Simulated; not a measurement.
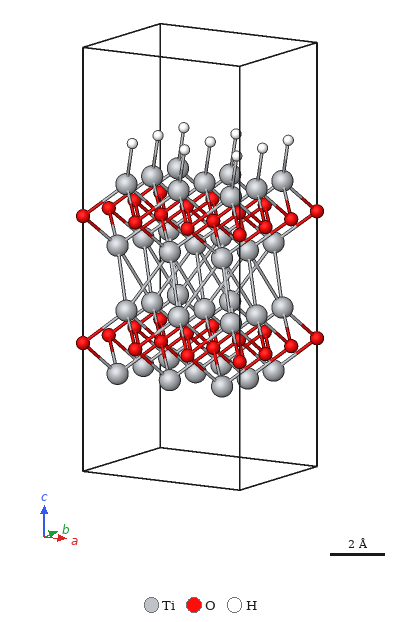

*The structure (ball-and-stick view of the 3 × 3 repeat of the cell, with the vacuum cut short, seen slightly off an axis). An atom can appear more than once, as a periodic image.*

Single-point calculation, with input and output: Ti$_{4}$HO$_{2}$ (part 1 of 3)

- system: Ti$_{4}$HO$_{2}$ (slab, 7 atoms in the cell)
- method: DFT PBE, scalar-relativistic, plane waves, PAW, PAW set soft_1, spin-polarised

The structure derives from an entry of the Crystallography Open Database.

### Input file
```yaml
crystal:
  lattice:
    - [2.978856368, 0.0, 0.0]
    - [-1.489428184, 2.5797652889, 0.0]
    - [0.0, 0.0, 24.3294033481]
  atoms:
    - { symbol: Ti, position: [0.3333333333, 0.6666666667, 0.1644101149] }
    - { symbol: O, position: [0.0, 0.0, 0.2169928103] }
    - { symbol: Ti, position: [0.6666666667, 0.3333333333, 0.2695755056] }
    - { symbol: Ti, position: [0.3333333333, 0.6666666667, 0.3629772684] }
    - { symbol: O, position: [0.0, 0.0, 0.4136438293] }
    - { symbol: Ti, position: [0.6666666667, 0.3333333333, 0.4656671266] }
    - { symbol: H, position: [0.8888888889, 0.1111111111, 0.533486299], spin: 1.0 }
basis:
  ecutwfc: 420
kpoints:
  mp_grid: { grid: [9, 9, 1] }
hamiltonian:
  xc: pbe
  pseudopotentials: { kind: paw, paw: { folder: soft_1 } }
scf:
  occupations: { method: gaussian, width: 0.1 }
output:
  forces: true
  eigenvalues: true
  populations: true
  write_density: true
  write_potential: true
  elf: true
  volumetric_format: npy
magnetization:
  spin_polarized: true
efield:
  axis: 3
  dipole_correction: true
  ramp_width: 0.04
```

Launch command:
```bash
dft run input.yaml --threads 2 --pin off --max-ram 6144MiB --backend cpu --events-out ev --progress --plain --runs-dir out
```

### What the program printed
```
Engine: dft, x86_64-unknown-linux-gnu
Pseudopotentials: kind: paw
Pseudopotential: Ti, paw, valence charge 12, recommended cutoff 420 eV (normal), [file]
Pseudopotential: O, paw, valence charge 6, recommended cutoff 420 eV (normal), [file]
Pseudopotential: H, paw, valence charge 1, recommended cutoff 420 eV (normal), [file]
Functional definition: PBE
  parameter kappa = 0.804
  parameter beta = 0.06672455060314922
  exchange = pbe_x(kappa = kappa, mu = beta*pi^2/3)
  correlation = pbe_c(beta = beta)
Crystal: 7 atoms, lattice volume = 186.965 Å³
Basis set: ecut = 420 eV, 3597 PW (Γ), exchange–correlation on 40×40×360 points (8 copies of the dense FFT grid, shifted against one another)
Bands: 38, of which v1, the nominal top of the filled ones, is band 31 counted from 1 (30 counted from 0)
Symmetry: 2 space group operations
k-points: 25 of 81 (time reversal used)
Non-local potential: Ti, projectors of the file, l = 0: 3, l = 1: 2, l = 2: 3, l = 3: 1
Non-local potential: O, projectors of the file, l = 0: 2, l = 1: 2, l = 2: 1
Non-local potential: H, projectors of the file, l = 0: 2, l = 1: 1
PAW form: soft (Blöchl's): semilocal exchange-correlation on the pseudo side does not see the compensation charge
PAW one-centre angular grid: Ti, 590 points (default); XC on 64 Gauss nodes
PAW one-centre angular grid: O, 110 points (default); XC on 64 Gauss nodes
PAW one-centre angular grid: H, 110 points (default); XC on 64 Gauss nodes
Initial density: superposition of atomic densities (neutral atoms: chi_scale 0, normalization atom)
Starting moments: Σ|m| = 1 μB on 1 of 7 sites
Initial wavefunctions: pseudopotential atomic-orbital guess
Functional: x = pbe(κ = 0.804, μ = 0.2195149727645171), c = pbe(β = 0.06672455060314922)
```

Cost: the PBE single point behind this (7 atoms in its input) took 34 s of wall time on 2 threads of Intel Xeon 6975P-C (Granite Rapids), with a peak memory of 0.61 GiB. The host was shared with other jobs. The program was a development build.
